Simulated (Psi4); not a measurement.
# M06-2X/def2-TZVPPD run of NH3 (SMILES N)

What is the energy change on altering one bond length of NH3 at M06-2X/def2-TZVPPD? 

Program for the calculation: Psi4 1.11.

**What was measured.**

From NIST CCCBDB, for the gas: dipole moment 1.47 D.

The results are compared with them further down.

### 1 The structure to begin with

NH3: 4 atoms, total charge 0, spin state singlet. As SMILES, `N`. Geometry: relaxed at PBE0-D4/def2-TZVP.

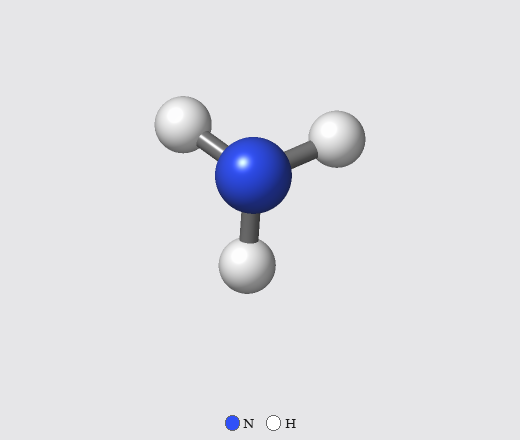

The structure, seen from a chosen angle (nitrogen blue, hydrogen white).

### 2 Energy and gradient at M06-2X/def2-TZVPPD

Contents of calc.in:

```
memory 2200 mb

molecule system {
  0 1
  N     -0.069910     0.249470     0.110930
  H      0.490470    -0.301820     0.749180
  H     -0.887480    -0.301940    -0.118910
  H      0.466920     0.354280    -0.741200
  units angstrom
  symmetry c1
}

set reference rks
set puream true
set e_convergence 1e-09
set d_convergence 1e-08
set scf_type pk
set dft_radial_points 99
set dft_spherical_points 590

e_tot, wfn = gradient("m06-2x/def2-TZVPPD", return_wfn=True)
oeprop(wfn, "WIBERG_LOWDIN_INDICES", "MULLIKEN_CHARGES", "MAYER_INDICES")
print_variables()
```

On the command line:

```console
$ psi4 -i calc.in -o calc.out -n 1
```

calc.out, shortened:

```text
[...]
  Running in c1 symmetry.
[...]
  Nuclear repulsion =   11.949539011427511
[...]
  Multiplicity = 1
[...]
  Nalpha       = 5
  Nbeta        = 5
[...]
    Number of basis functions: 88
[...]
   @RKS iter   1:   -56.37831195389336   -2.69285e-01   7.48092e-03 DIIS/ADIIS
[...]
   @RKS iter   9:   -56.55316904732976   -1.93197e-11   4.83314e-09 DIIS
[...]
    Orbital Energies [Eh]
    ---------------------
    Doubly Occupied:
       1A    -14.725366     2A     -0.956130     3A     -0.532340
       4A     -0.532335     5A     -0.340652
[...]
  @RKS Final Energy:   -56.55316904732976
   => Energetics <=
    Nuclear Repulsion Energy =             11.9495390114275111
    One-Electron Energy =                 -99.6534577373716530
    Two-Electron Energy =                  35.0084744171596043
    DFT Exchange-Correlation Energy =      -3.8577247385452260
    Empirical Dispersion Energy =           0.0000000000000000
    VV10 Nonlocal Energy =                  0.0000000000000000
    Total Energy =                        -56.5531690473297601
[...]
 Multipole Moments:
 ------------------------------------------------------------------------------------
     Multipole            Electronic (a.u.)      Nuclear  (a.u.)        Total (a.u.)
 ------------------------------------------------------------------------------------
 L = 1.  Multiply by 2.5417464519 to convert [e a0] to [Debye]
 Dipole X            :         -0.0667624            0.2156503            0.1488879
 Dipole Y            :          0.2382263           -0.7695439           -0.5313176
 Dipole Z            :          0.1059367           -0.3421840           -0.2362473
 Magnitude           :                                                    0.6002323
[...]
  -Total Gradient:
     Atom            X                  Y                   Z
    ------   -----------------  -----------------  -----------------
       1       -0.000080349017     0.000285736172     0.000124622998
       2        0.000215569529    -0.000182833667     0.000263102655
       3       -0.000326167562    -0.000177754179    -0.000075243938
       4        0.000197443816     0.000073801138    -0.000312634893
[...]
  Mulliken Charges: (a.u.)
   Center  Symbol    Alpha    Beta     Spin     Total
       1     N     3.76385  3.76385  0.00000 -0.52771
       2     H     0.41205  0.41205  0.00000  0.17590
       3     H     0.41205  0.41205  0.00000  0.17590
       4     H     0.41205  0.41205  0.00000  0.17591
   Total alpha =  5.00000, Total beta =  5.00000, Total charge =  0.00000
  Mayer Bond Indices:
[...]
```

It took 49 s on 1 thread of Intel Xeon at 2.50GHz (Skylake/Cascade Lake), shared host; peak memory 1 GiB.

### 3 The distorted shape: a single-point energy at M06-2X/def2-TZVPPD

Contents of h3n.py:

```python
import psi4

psi4.set_memory(2200000000)
psi4.set_num_threads(1)
psi4.set_output_file('output.dat', False)

mol = psi4.geometry("""
0 1
N
H 1 1.012576
H 1 1.012571 2 107.06361
H 1 1.5189 3 107.0624 2 114.53499
symmetry c1
no_reorient
no_com
""")

options = {'basis': 'def2-TZVPPD', 'reference': 'rks', 'puream': True, 'e_convergence': 1e-09, 'd_convergence': 1e-08, 'scf_type': 'pk', 'dft_radial_points': 99, 'dft_spherical_points': 590}
psi4.set_options(options)

e_tot, wfn = psi4.energy("M06-2X", return_wfn=True)
psi4.oeprop(wfn, "DIPOLE", "WIBERG_LOWDIN_INDICES", "MULLIKEN_CHARGES")
print(f'total energy {e_tot:.8f} hartree = {e_tot * 27.211386:.5f} eV')
for k, v in sorted(psi4.core.scalar_variables().items()):
    print(f'{k:45s} {v:18.10f}')
```

On the command line:

```console
$ python h3n.py
```

output.dat, shortened:

```text
[...]
  Running in c1 symmetry.
[...]
  Nuclear repulsion =   10.594473616040940
[...]
  Multiplicity = 1
[...]
  Nalpha       = 5
  Nbeta        = 5
[...]
    Number of basis functions: 88
[...]
   @RKS iter   1:   -56.24898260090571   -3.34401e-01   7.66214e-03 DIIS/ADIIS
[...]
   @RKS iter  11:   -56.46597286697768   -1.81188e-12   2.28585e-09 DIIS
[...]
    Orbital Energies [Eh]
    ---------------------
    Doubly Occupied:
       1A    -14.761023     2A     -0.924492     3A     -0.533863
       4A     -0.440953     5A     -0.336840
[...]
  @RKS Final Energy:   -56.46597286697768
   => Energetics <=
    Nuclear Repulsion Energy =             10.5944736160409398
    One-Electron Energy =                 -97.0038218189728809
    Two-Electron Energy =                  33.7375045298391001
    DFT Exchange-Correlation Energy =      -3.7941291938848427
    Empirical Dispersion Energy =           0.0000000000000000
    VV10 Nonlocal Energy =                  0.0000000000000000
    Total Energy =                        -56.4659728669776797
[...]
 Multipole Moments:
 ------------------------------------------------------------------------------------
     Multipole            Electronic (a.u.)      Nuclear  (a.u.)        Total (a.u.)
 ------------------------------------------------------------------------------------
 L = 1.  Multiply by 2.5417464519 to convert [e a0] to [Debye]
 Dipole X            :          0.5764840           -1.0186694           -0.4421854
 Dipole Y            :          0.0083597            0.2814942            0.2898540
 Dipole Z            :          0.0061680            0.2080687            0.2142367
 Magnitude           :                                                    0.5704740
[...]
  Mulliken Charges: (a.u.)
   Center  Symbol    Alpha    Beta     Spin     Total
       1     N     3.78661  3.78661  0.00000 -0.57321
       2     H     0.40475  0.40475  0.00000  0.19050
       3     H     0.40475  0.40475  0.00000  0.19050
       4     H     0.40389  0.40389  0.00000  0.19221
   Total alpha =  5.00000, Total beta =  5.00000, Total charge =  0.00000
  Wiberg Bond Indices using Orthogonal Lowdin Orbitals:
[...]
```

Standard output:

```text
total energy -56.46597287 hartree = -1536.51738 eV
CURRENT ENERGY                                    -56.4659728670
CURRENT REFERENCE ENERGY                          -56.4659728670
DD SOLVATION ENERGY                                 0.0000000000
DFT FUNCTIONAL TOTAL ENERGY                       -56.4659728670
DFT TOTAL ENERGY                                  -56.4659728670
DFT VV10 ENERGY                                     0.0000000000
DFT XC ENERGY                                      -3.7941291939
GRID ELECTRONS ALPHA                                4.9999999998
GRID ELECTRONS BETA                                 4.9999999998
GRID ELECTRONS TOTAL                                9.9999999996
NUCLEAR REPULSION ENERGY                           10.5944736160
ONE-ELECTRON ENERGY                               -97.0038218190
PCM POLARIZATION ENERGY                             0.0000000000
PE ENERGY                                           0.0000000000
SCF ITERATION ENERGY                              -56.4659728670
SCF ITERATIONS                                     11.0000000000
SCF TOTAL ENERGY                                  -56.4659728670
TWO-ELECTRON ENERGY                                33.7375045298
XC GRID RADIAL POINTS                              99.0000000000
XC GRID SPHERICAL POINTS                          590.0000000000
XC GRID TOTAL POINTS                           227087.0000000000
```

Wall time 46 s (1 thread of Intel Xeon at 2.50GHz (Skylake/Cascade Lake), shared host); peak memory 1 GiB.

### 4 Results

At M06-2X/def2-TZVPPD:

```
                                                         quantity         value
                                        first shape: total energy  -56.55317 Eh
                                       first shape: dipole moment        1.53 D
                                         first shape: HOMO energy      -9.27 eV
                                         first shape: LUMO energy       0.61 eV
                                       first shape: HOMO–LUMO gap       9.88 eV
                            first shape: largest force on an atom    0.020 eV/Å
                                    distorted shape: total energy  -56.46597 Eh
                                   distorted shape: dipole moment        1.45 D
                                     distorted shape: HOMO energy      -9.17 eV
                                     distorted shape: LUMO energy      -0.36 eV
                                   distorted shape: HOMO–LUMO gap       8.81 eV
energy change with the N1–H4 bond stretched from 1.013 to 1.519 Å      2.373 eV
```

In words: With the N1–H4 bond stretched from 1.013 to 1.519 Å the energy rises by 2.37 eV (229 kJ/mol). Mulliken charges (first shape) run from -0.53 on N1 to +0.18 on H4; in a basis this large or diffuse they mean little. The measured dipole moment is 1.47 D (NIST CCCBDB); the computed value is 0.06 D (4 %) too high.
